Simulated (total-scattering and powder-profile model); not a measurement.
# Preferred orientation in the powder pattern of CdI₂

CdI₂, trigonal, space group P3̄m1 (No. 164); a = 4.292 Å and c = 43.397 Å (computed by DFT). The lines were simulated for X-rays of 0.4592 Å, once for crystallites that point in all directions alike and once for a sample with a preferred orientation. Lines that stand closer than their width are drawn as one, and each pattern is scaled to its own strongest.

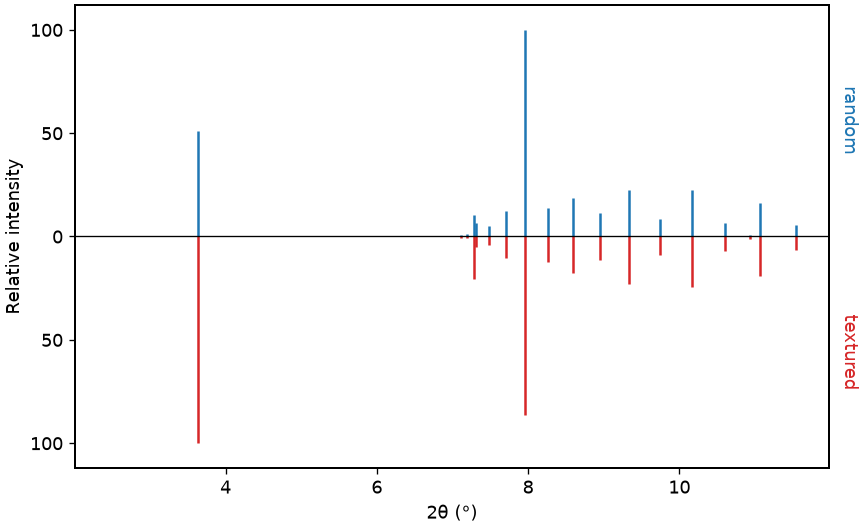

(006) at 3.6° changes most, from 51 % to 100 % of the strongest peak. The texture follows the March–Dollase function with parameter 1.5, over 1: crystallites lie mostly with (100) planes standing on the sample's surface, as needles do, and reflections of planes near to (100) lose. All lines stay in place. Only the intensities mislead, for instance when they are used to find atomic positions or phase fractions.
